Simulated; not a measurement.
# Charge state 0 of H_i (bond centre, by O) in MgO (Fm-3m)

One charge state (0) of a hydrogen interstitial in MgO (Fm-3m), run in a cell of 54 host atoms with 1 H put in.

Method: plane-wave PAW DFT, r2SCAN; relaxation and single points of a defect supercell.

## (1) The structure

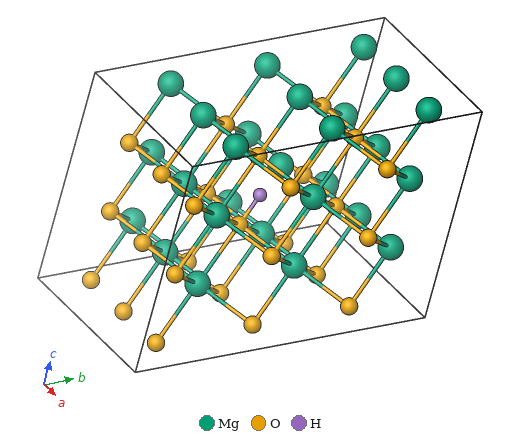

Start, viewed slightly off an axis; magnesium teal, oxygen orange, hydrogen purple.

The cell holds 55 atoms: 27 Mg, 27 O and 1 H. Cell: a = 8.919 Å, b = 8.919 Å, c = 8.919 Å, α = 60.0°, β = 60.0°, γ = 60.0°. It derives from MgO (space group Fm-3m). Nearest the centre at fractional (0.417, 0.583, 0.583): H55 at 0.00 Å, O28 at 1.05 Å, Mg35 at 1.05 Å, Mg51 at 2.35 Å, Mg47 at 2.35 Å, Mg29 at 2.35 Å, Mg33 at 2.35 Å, O12 at 2.35 Å.

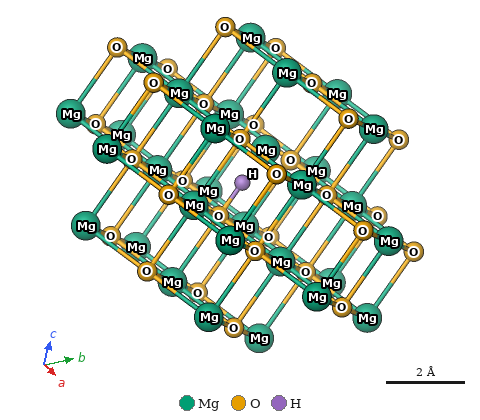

The atoms within 5 Å of the centre.

As a file:

```xyz
55
Lattice="0.0000 6.3066 6.3066 6.3066 0.0000 6.3066 6.3066 6.3066 0.0000" Properties=species:S:1:pos:R:3 pbc="T T T"
Mg    0.0000    0.0000    0.0000
O     2.1022    2.1022    2.1022
Mg    2.1022    2.1022    0.0000
O     4.2044    4.2044    2.1022
Mg    4.2044    4.2044    0.0000
O     6.3066    6.3066    2.1022
Mg    2.1022    0.0000    2.1022
O     4.2044    2.1022    4.2044
Mg    4.2044    2.1022    2.1022
O     6.3066    4.2044    4.2044
Mg    6.3066    4.2044    2.1022
O     8.4088    6.3066    4.2044
Mg    4.2044    0.0000    4.2044
O     6.3066    2.1022    6.3066
Mg    6.3066    2.1022    4.2044
O     8.4088    4.2044    6.3066
Mg    8.4088    4.2044    4.2044
O    10.5110    6.3066    6.3066
Mg    0.0000    2.1022    2.1022
O     2.1022    4.2044    4.2044
Mg    2.1022    4.2044    2.1022
O     4.2044    6.3066    4.2044
Mg    4.2044    6.3066    2.1022
O     6.3066    8.4088    4.2044
Mg    2.1022    2.1022    4.2044
O     4.2044    4.2044    6.3066
Mg    4.2044    4.2044    4.2044
O     6.3066    6.3066    6.3066
Mg    6.3066    6.3066    4.2044
O     8.4088    8.4088    6.3066
Mg    4.2044    2.1022    6.3066
O     6.3066    4.2044    8.4088
Mg    6.3066    4.2044    6.3066
O     8.4088    6.3066    8.4088
Mg    8.4088    6.3066    6.3066
O    10.5110    8.4088    8.4088
Mg    0.0000    4.2044    4.2044
O     2.1022    6.3066    6.3066
Mg    2.1022    6.3066    4.2044
O     4.2044    8.4088    6.3066
Mg    4.2044    8.4088    4.2044
O     6.3066   10.5110    6.3066
Mg    2.1022    4.2044    6.3066
O     4.2044    6.3066    8.4088
Mg    4.2044    6.3066    6.3066
O     6.3066    8.4088    8.4088
Mg    6.3066    8.4088    6.3066
O     8.4088   10.5110    8.4088
Mg    4.2044    4.2044    8.4088
O     6.3066    6.3066   10.5110
Mg    6.3066    6.3066    8.4088
O     8.4088    8.4088   10.5110
Mg    8.4088    8.4088    8.4088
O    10.5110   10.5110   10.5110
H     7.3577    6.3066    6.3066
```

The host's dielectric constants go in as inputs: 3.23 for the electrons alone, 10.09 with the ions, from a response run on this crystal (DFPT, PBEsol) at that run's own cell.

The cell's shortest repeat is 8.9 Å.

The total moment is held at 1 μB.

## (2) Geometry, r2SCAN

Each atom starts 0.05 Å or so off its site in a random direction: a symmetric start keeps its symmetry, and would miss off-centre moves and Jahn–Teller distortions. Forces are taken at one point at (¼, ¼, ¼). The electron count is odd, so at least one spin is unpaired; this run locks the moment at 1 μB.

Input file q0_M1.relax/input.yaml:

```yaml
crystal:
  lattice:
    - [0.0, 2.10219755, 2.10219755]
    - [2.10219755, 0.0, 2.10219755]
    - [2.10219755, 2.10219755, 0.0]
  atoms:
    - { symbol: Mg, position: [0.0, 0.0, 0.0] }
    - { symbol: O, position: [0.5, 0.5, 0.5] }
  supercell: [3, 3, 3]
  defects:
    - { interstitial: { symbol: H, position: [0.416667, 0.583333, 0.583333] } }
basis:
  ecutwfc: 500
  xc_grid: 2
hamiltonian:
  xc: r2scan
kpoints:
  mp_grid: { grid: [1, 1, 1], shift: [0.25, 0.25, 0.25] }
magnetization:
  spin_polarized: true
  initial_magnetization: 1
  spin_locking: { lock_magnetization: hard }
scf:
  occupations: { method: fixed }
  max_iter: 60
output:
  forces: true
  charged_corrections: { epsilon: 3.23, static_epsilon: 10.09 }
relax:
  f_tol: 0.02
  max_steps: 80
  random_displacement: { amplitude: 0.05, seed: 1612 }
checkpoint:
  write: "../q0_M1.relax.run"
  compress: false
  write_wavefunctions: true
  write_every: 100000
```

Started as:

```
$ dft run input.yaml --threads 4 --pin off --max-ram 7536MiB --backend cpu --events-out ev --progress --plain --runs-dir out
```

Numbers of over 12 decimals in the logs are rounded to 6 here.

Log:

```text
[... repeated set-up lines and file paths are left out, and long positions are rounded to six places ...]
Warning: This run holds its total moment fixed (magnetization.spin_locking.lock_magnetization: hard) and mixes its density by anderson or broyden (scf.mixing.algorithm, typed or taken by auto). [...]
Engine: dft, x86_64-unknown-linux-gnu
Pseudopotentials: kind: paw
Pseudopotential: Mg, paw, valence charge 10, recommended cutoff 500 eV (meta_gga), Mg.paw
Pseudopotential: O, paw, valence charge 6, recommended cutoff 500 eV (meta_gga), O.paw
Pseudopotential: H, paw, valence charge 1, recommended cutoff 500 eV (meta_gga), H.paw
Functional definition: r2SCAN
  parameter k0 = 0.174
  parameter k1 = 0.065
  parameter a1 = 4.9479
  exchange = r2scan_x(k0 = k0, k1 = k1, a1 = a1)
  correlation = r2scan_c
Crystal: 55 atoms, lattice volume = 501.666 Å³
Basis set: ecut = 500 eV, 12675 PW (Γ), exchange–correlation on 144×144×144 points (8 copies of the dense FFT grid, shifted against one another)
Bands: 272, of which v1, the nominal top of the filled ones, is band 217 counted from 1 (216 counted from 0)
Symmetry: 1 space group operations
k-points: 1
Non-local potential: Mg, projectors of the file, l = 0: 3, l = 1: 2, l = 2: 1
Non-local potential: O, projectors of the file, l = 0: 2, l = 1: 2, l = 2: 1
Non-local potential: H, projectors of the file, l = 0: 2, l = 1: 1
PAW form: soft (Blöchl's): semilocal exchange-correlation on the pseudo side does not see the compensation charge
PAW frozen core: Mg, regenerated for the run's functional (the file was generated under x = pbe(κ = 0.804, μ = 0.219515), c = pbe(β = 0.066725))
PAW frozen core: O, regenerated for the run's functional (the file was generated under x = pbe(κ = 0.804, μ = 0.219515), c = pbe(β = 0.066725))
PAW one-centre angular grid: Mg, 302 points (default); XC on 224 Gauss nodes
PAW one-centre angular grid: O, 302 points (default); XC on 160 Gauss nodes
PAW one-centre angular grid: H, 302 points (default); XC on 160 Gauss nodes
Initial density: superposition of atomic densities (chi_scale 0.1, normalization cell, long waves kept (reshape's long-wave potential 0.05 eV rms))
Starting moments: Σ|m| = 1 μB on 55 of 55 sites
Initial wavefunctions: pseudopotential atomic-orbital guess
Functional: x = r2scan, c = r2scan; τ floored in thin density (d = 2e-4 eV/Å³)
SCF iter   1: F=—  HF=-67448.466024 eV  |F-HF|=—  |Δ(HF+E_count)|=         —  Δρ=4.27e-2 (↑3.86e-2 ↓4.27e-2)  dr2=1.86e1  dr2_τ=5.54e-1  dr2_m=4.08e-2  M=1.000 μB ∫|m|=1.001 μB  β_m=1.20  ethr=3.10e-3  ⟨swp⟩=4.0  Hψ=1616  notcnv=0  defer=106
preconditioner: auto → Resta (q_TF=auto, 2.662 Å⁻¹)  ε∞=3.0  [insulator: Δε(μ)=1.464 eV  Ē_g=17.138 eV  n_scr=168 (ndim 8)  ℏωp=24.3 eV  f_vac=0.000  ε∞_Penn≈3.0]
spin=Collinear: Resta preconditioning applied to the charge; magnetization (m = ρ↑ − ρ↓) channel mixes plain (no charge-response kernel on spin).
SCF iter   2: F=—  HF=-67453.651846 eV  |F-HF|=—  |Δ(HF+E_count)|=    5.19e0  Δρ=2.90e-2 (↑2.90e-2 ↓2.80e-2)  dr2=9.13e0  dr2_τ=1.04e-1  dr2_m=3.22e-2  M=1.000 μB ∫|m|=1.054 μB  β_m=1.20  ethr=3.10e-3  ⟨swp⟩=3.0  Hψ=1023  notcnv=0  defer=105  κ⁻¹=1.0e0(r=1)
SCF iter   3: F=—  HF=-67456.339299 eV  |F-HF|=—  |Δ(HF+E_count)|=    2.69e0  Δρ=1.33e-2 (↑1.24e-2 ↓1.33e-2)  dr2=2.09e0  dr2_τ=3.36e-2  dr2_m=5.60e-3  M=1.000 μB ∫|m|=1.093 μB  β_m=1.20  ethr=2.11e-3  ⟨swp⟩=3.0  Hψ=904  notcnv=0  defer=106  κ⁻¹=1.4e-1(r=2)
SCF iter   4: F=—  HF=-67457.474075 eV  |F-HF|=—  |Δ(HF+E_count)|=    1.13e0  Δρ=4.79e-3 (↑4.39e-3 ↓4.79e-3)  dr2=1.73e-1  dr2_τ=6.85e-3  dr2_m=1.51e-2  M=1.000 μB ∫|m|=1.077 μB  β_m=1.20  ethr=4.82e-4  ⟨swp⟩=2.5  Hψ=927  notcnv=0  defer=107  κ⁻¹=3.5e-2(r=3)
SCF iter   5: F=—  HF=-67457.641760 eV  |F-HF|=—  |Δ(HF+E_count)|=   1.68e-1  Δρ=3.08e-3 (↑3.08e-3 ↓2.64e-3)  dr2=7.89e-2  dr2_τ=1.62e-3  dr2_m=1.86e-3  M=1.000 μB ∫|m|=1.064 μB  β_m=1.20  ethr=3.99e-5  ⟨swp⟩=3.5  Hψ=958  notcnv=0  defer=107  κ⁻¹=3.8e-3(r=4)
SCF iter   6: F=—  HF=-67457.659426 eV  |F-HF|=—  |Δ(HF+E_count)|=   1.77e-2  Δρ=1.64e-3 (↑1.40e-3 ↓1.64e-3)  dr2=1.83e-2  dr2_τ=4.27e-4  dr2_m=9.69e-4  M=1.000 μB ∫|m|=1.062 μB  β_m=1.20  ethr=1.82e-5  ⟨swp⟩=3.5  Hψ=1038  notcnv=0  defer=107  κ⁻¹=1.8e-3(r=5)
SCF iter   7: F=—  HF=-67457.669821 eV  |F-HF|=—  |Δ(HF+E_count)|=   1.04e-2  Δρ=7.85e-4 (↑7.85e-4 ↓5.44e-4)  dr2=4.97e-3  dr2_τ=1.24e-4  dr2_m=4.23e-4  M=1.000 μB ∫|m|=1.061 μB  β_m=1.20  ethr=4.23e-6  ⟨swp⟩=2.0  Hψ=953  notcnv=0  defer=107  κ⁻¹=6.0e-4(r=6)
SCF iter   8: F=—  HF=-67457.673521 eV  |F-HF|=—  |Δ(HF+E_count)|=   3.70e-3  Δρ=2.59e-4 (↑2.59e-4 ↓2.41e-4)  dr2=5.96e-4  dr2_τ=1.84e-5  dr2_m=1.30e-5  M=1.000 μB ∫|m|=1.062 μB  β_m=1.20  ethr=1.15e-6  ⟨swp⟩=2.5  Hψ=944  notcnv=0  defer=107  κ⁻¹=3.0e-5(r=7)
SCF iter   9: F=—  HF=-67457.674339 eV  |F-HF|=—  |Δ(HF+E_count)|=   8.19e-4  Δρ=1.25e-4 (↑1.25e-4 ↓1.25e-4)  dr2=1.10e-4  dr2_τ=4.58e-6  dr2_m=1.35e-6  M=1.000 μB ∫|m|=1.062 μB  β_m=1.20  ethr=1.38e-7  ⟨swp⟩=2.0  Hψ=886  notcnv=0  defer=107  κ⁻¹=1.1e-5(r=8)
SCF iter  10: F=—  HF=-67457.674616 eV  |F-HF|=—  |Δ(HF+E_count)|=   2.77e-4  Δρ=4.38e-5 (↑4.38e-5 ↓3.85e-5)  dr2=1.47e-5  dr2_τ=4.77e-7  dr2_m=4.93e-7  M=1.000 μB ∫|m|=1.062 μB  β_m=1.20  ethr=2.54e-8  ⟨swp⟩=2.0  Hψ=883  notcnv=0  defer=107  κ⁻¹=1.9e-6(r=8)
SCF iter  11: F=-67457.674639 eV  HF=-67457.674634 eV  |F-HF|=4.43e-6  |Δ(HF+E_count)|=   1.87e-5  Δρ=1.96e-5 (↑1.96e-5 ↓1.92e-5)  dr2=3.92e-6  dr2_τ=1.03e-7  dr2_m=4.76e-8  M=1.000 μB ∫|m|=1.062 μB  ethr=2.31e-9  ⟨swp⟩=3.0  Hψ=1418  notcnv=0
SCF 1 converged in 11 iterations: F = -67457.674639 eV  dr2 = 3.92e-6
  greatest PAW one-centre occupation: 1.002 electrons in one spin orbital (limit 2), on the Mg atom at site 34 (counted from 0), in its partial waves of l = 1
relax step   1: F+E_penalty+E_count = -67457.67463881 eV  Δ(F+E_penalty+E_count) = +0.000e0 eV  max|allowed force component| = 2.611e1 eV/Å  Δτ_max = 0.0000 Å  (11 SCF iters, dr2 threshold 1.00e-5 eV, accepted)
[... the SCF cycles and remarks between the steps are left out from here to the last step ...]
relax step   2: F+E_penalty+E_count = -67461.64074014 eV  Δ(F+E_penalty+E_count) = -3.966e0 eV  max|allowed force component| = 1.469e1 eV/Å  Δτ_max = 0.1136 Å  (7 SCF iters, dr2 threshold 1.00e-4 eV, accepted)
relax step   3: F+E_penalty+E_count = -67464.65580523 eV  Δ(F+E_penalty+E_count) = -3.015e0 eV  max|allowed force component| = 3.198e0 eV/Å  Δτ_max = 0.1960 Å  (7 SCF iters, dr2 threshold 1.00e-4 eV, accepted)
[...]
relax step   8: F+E_penalty+E_count = -67465.55699329 eV  Δ(F+E_penalty+E_count) = -1.971e-1 eV  max|allowed force component| = 5.206e-1 eV/Å  Δτ_max = 0.1994 Å  (6 SCF iters, dr2 threshold 1.00e-4 eV, accepted)
relax step   9: F+E_penalty+E_count = -67465.69895170 eV  Δ(F+E_penalty+E_count) = -1.420e-1 eV  max|allowed force component| = 4.590e-1 eV/Å  Δτ_max = 0.1932 Å  (7 SCF iters, dr2 threshold 6.56e-5 eV, accepted)
relax step  10: F+E_penalty+E_count = -67465.79573895 eV  Δ(F+E_penalty+E_count) = -9.679e-2 eV  max|allowed force component| = 4.327e-1 eV/Å  Δτ_max = 0.2000 Å  (7 SCF iters, dr2 threshold 5.10e-5 eV, accepted)
relax step  11: F+E_penalty+E_count = -67465.55582625 eV  Δ(F+E_penalty+E_count) = +2.399e-1 eV  max|allowed force component| = 1.275e0 eV/Å  Δτ_max = 0.1986 Å  (8 SCF iters, dr2 threshold 1.00e-4 eV, rejected (line search))
relax step  12: F+E_penalty+E_count = -67465.85669838 eV  Δ(F+E_penalty+E_count) = -6.096e-2 eV  max|allowed force component| = 1.971e-1 eV/Å  Δτ_max = 0.0973 Å  (11 SCF iters, accepted)
relax step  13: F+E_penalty+E_count = -67465.89320622 eV  Δ(F+E_penalty+E_count) = -3.651e-2 eV  max|allowed force component| = 1.111e-1 eV/Å  Δτ_max = 0.0976 Å  (7 SCF iters, dr2 threshold 8.06e-6 eV, accepted)
relax step  14: F+E_penalty+E_count = -67465.91338225 eV  Δ(F+E_penalty+E_count) = -2.018e-2 eV  max|allowed force component| = 9.499e-3 eV/Å  Δτ_max = 0.1232 Å  (9 SCF iters, dr2 threshold 2.56e-6 eV, accepted)
iter 1 solved again at ethr=4.08e-11 eV; its pass at ethr=3.10e-3 eV (dr2=1.77e-7 eV) is discarded
SCF iter   1: F=—  HF=-67465.913382 eV  |F-HF|=—  |Δ(HF+E_count)|=         —  Δρ=4.94e-6 (↑4.59e-6 ↓4.94e-6)  dr2=1.77e-7  dr2_τ=3.83e-9  dr2_m=2.35e-9  M=1.000 μB ∫|m|=1.152 μB  β_m=1.20  ethr=4.08e-11  ⟨swp⟩=1.0  Hψ=1320  notcnv=0  defer=93
SCF iter   2: F=—  HF=-67465.913382 eV  |F-HF|=—  |Δ(HF+E_count)|=   1.26e-7  Δρ=3.55e-6 (↑3.55e-6 ↓3.49e-6)  dr2=1.03e-7  dr2_τ=1.84e-9  dr2_m=1.07e-10  M=1.000 μB ∫|m|=1.152 μB  β_m=1.20  ethr=4.08e-11  ⟨swp⟩=2.0  Hψ=661  notcnv=0  defer=93  κ⁻¹=1.0e0(r=1)
SCF iter   3: F=-67465.913382 eV  HF=-67465.913382 eV  |F-HF|=7.84e-9  |Δ(HF+E_count)|=   1.61e-7  Δρ=1.06e-6 (↑7.54e-7 ↓1.06e-6)  dr2=9.47e-9  dr2_τ=2.33e-10  dr2_m=6.98e-10  M=1.000 μB ∫|m|=1.152 μB  ethr=2.31e-11  ⟨swp⟩=3.5  Hψ=1419  notcnv=0
SCF 15 converged in 3 iterations: F = -67465.913382 eV  dr2 = 9.47e-9
relax step  15: F+E_penalty+E_count = -67465.91338230 eV  Δ(F+E_penalty+E_count) = -4.302e-8 eV  max|allowed force component| = 9.383e-3 eV/Å  Δτ_max = 0.0000 Å  (3 SCF iters, accepted)
NSCF: frozen V_eff on 1 k-points
the band table was solved once a step of the walk had ended and its energy, with any forces and stress, was formed, with the checks that follow a solve (2169 applications of the Hamiltonian). They found nothing against the state; [...]
iter 1 solved again at ethr=2.20e-12 eV; its pass at ethr=3.10e-3 eV (dr2=9.50e-9 eV) is discarded
SCF iter   1: F=—  HF=-67465.913382 eV  |F-HF|=—  |Δ(HF+E_count)|=         —  Δρ=1.06e-6 (↑7.53e-7 ↓1.06e-6)  dr2=9.48e-9  dr2_τ=2.33e-10  dr2_m=6.97e-10  M=1.000 μB ∫|m|=1.152 μB  β_m=1.20  ethr=2.20e-12  ⟨swp⟩=2.0  Hψ=1937  notcnv=0
SCF iter   2: F=-67465.913382 eV  HF=-67465.913382 eV  |F-HF|=3.64e-9  |Δ(HF+E_count)|=   5.52e-9  Δρ=6.09e-7 (↑6.09e-7 ↓5.99e-7)  dr2=4.99e-9  dr2_τ=6.53e-11  dr2_m=2.77e-11  M=1.000 μB ∫|m|=1.152 μB  ethr=2.19e-12  ⟨swp⟩=2.0  Hψ=985  notcnv=0
SCF 16 converged in 2 iterations: F = -67465.913382 eV  dr2 = 4.99e-9
NSCF: frozen V_eff on 1 k-points
the band table was solved once a step of the walk had ended and its energy, with any forces and stress, was formed, with the checks that follow a solve (1584 applications of the Hamiltonian). They found nothing against the state; [...]
SCF converged after 2 iterations
Stability not checked: this state was not tested for a lower state beside it, because the mixer in use, unlike msr1, does not test its closes by its own steps (another_mixer; see scf.mixing.algorithm and scf.lower_state_search)
Magnetization: 1.0000 μB (217.0000 up, 216.0000 down)
Absolute magnetization: 1.1510 μB (∫|ρ↑−ρ↓|, with the PAW one-centre terms)
Spin contamination: 0.0047 ħ² per cell (⟨S²⟩ above its minimum at these occupations)
Per-site moments (μB) at R_I (Å): [(-2.923754784258984e-5, 0.866392), (-0.000643192, 0.858622), (-2.3729411595129344e-5, 0.866442), [... 52 left out ...]
Free energy (F): -67465.913382 eV
Harris-Foulkes:  -67465.913382 eV  (|F-HF|=3.64e-9)
Internal energy: -67465.913382 eV  (E = F + TS)
E sigma→0 (E₀):  -67465.913382 eV
Fermi energy:    10.041829 (↑ 10.041829, ↓ 7.816288) eV
--- Per-component energies (eV) ---
  E_band       = -8380.646445
  E_kinetic    = 6956.520207
  E_local      = -43215.423130  (includes V_loc(G=0)·N_el)
  E_nonlocal   = 3851.309442
  E_hartree    = 14977.525388
  E_xc         = -2800.041484
  E_vxc        = -4040.683132  (∫ρ·V_xc dr)
  E_paw        = -12312.974708  (= ΣΔE_a)
  E_vpaw       = -2148.428221  (= ΣTr[D̂ρ^β])
  E_aug_tail   = 0.027406  (compensation charges beyond the density's cutoff)
  E_vtau       = 260.980127  (kinetic-family band-sum trace: ∫τ·v_τ [+ j·A + Jᵃ·Aᵃ] dr)
  E_ewald      = -34921.286479
  E_core_change = -1.570025  (= ΣΔE_core)
  E_smearing   = -0.000000  (= −TS)
  E_closure    = 0.000000  (closes the sum)
  Σ components = -67465.913382   (vs F -67465.913382, Δ=0.00e0)
--- Forces (eV/Å), atoms counted from 1 ---
  atom   1  Mg    -0.00051189    -0.00043858     0.00093383
  atom   2  O     -0.00171951     0.00123987    -0.00200870
  [... 9 atoms left out ...]
  atom  12  O     -0.00120294    -0.00208534    -0.00396824
  [... 3 atoms left out ...]
  atom  16  O     -0.00097132    -0.00104702    -0.00100186
  [... 11 atoms left out ...]
  atom  28  O      0.00538516     0.00594406    -0.00021362
  atom  29  Mg     0.00020079     0.00322803     0.00410216
  [... 3 atoms left out ...]
  atom  33  Mg    -0.00011776     0.00736922     0.00324839
  atom  34  O      0.00031181     0.00282830     0.00071839
  atom  35  Mg    -0.00446148    -0.00194583    -0.00135170
  [... 11 atoms left out ...]
  atom  47  Mg    -0.00252517    -0.00460706    -0.00461144
  [... 3 atoms left out ...]
  atom  51  Mg    -0.00273324    -0.00310843    -0.00636836
  [... 3 atoms left out ...]
  atom  55  H      0.00908613     0.00780837    -0.00962075
  max |Σ_I F_I| component: 2.88e-2 eV/Å
--- Band table (eV) ---
  k-point 0 ↑: bands = ["-67.2794", "-67.2779", "-67.2764", "-67.2704", [... 264 left out ...] "21.5771", "21.5800", "21.5869", "21.6565"]
  k-point 0 ↓: bands = ["-67.2794", "-67.2779", "-67.2765", "-67.2701", [... 264 left out ...] "21.6062", "21.6138", "21.6165", "21.6803"]
--- Relaxed structure (15 steps of the walk, 14 accepted, 0 SCFs on fresh bases) ---
  F+E_penalty+E_count = -67465.91338230 eV   max|allowed force component| = 9.383e-3 eV/Å
  atoms:
    - { symbol: Mg, position: [8.954716009939808e-5, 0.003177, -0.003076] }
    - { symbol: O, position: [0.166629, 0.169806, 0.163870] }
    [... 9 atoms left out ...]
    - { symbol: O, position: [0.153281, 0.507655, 0.834821] }
    [... 3 atoms left out ...]
    - { symbol: O, position: [0.166606, 0.836780, 0.496928] }
    [... 11 atoms left out ...]
    - { symbol: O, position: [0.504563, 0.507700, 0.483213] }
    - { symbol: Mg, position: [0.331645, 0.334791, 0.661948] }
    [... 3 atoms left out ...]
    - { symbol: Mg, position: [0.333737, 0.670460, 0.328728] }
    - { symbol: O, position: [0.499981, 0.836766, 0.496886] }
    - { symbol: Mg, position: [0.331461, 0.675548, 0.661760] }
    [... 11 atoms left out ...]
    - { symbol: Mg, position: [0.672395, 0.334601, 0.661813] }
    [... 3 atoms left out ...]
    - { symbol: Mg, position: [0.667286, 0.670426, 0.328719] }
    [... 3 atoms left out ...]
    - { symbol: H, position: [0.417446, 0.420599, 0.746267] }
```

Elapsed: 2.3 min, on 4 threads of Intel Xeon 6975P-C (Granite Rapids), shared host; peak memory 2.6 GiB.

(Continued in part 2 of 2.)

[Logs are printed without paths, hosts, clocks, repeated set-up lines and the standing remarks that a program may print on its own settings, such as how far it seeks lower states.]

[Hosts, paths, dates, database ids (printed as entryN), source tags and the programs' standing remarks are cut or masked in the printed files.]

[A defect's name tells the site on which it was built; relaxed atoms can leave that site.]

[For some hosts the program warned that the k-mesh of the response run may be too coarse for force constants and the static dielectric constant; such warnings are not shown here.]
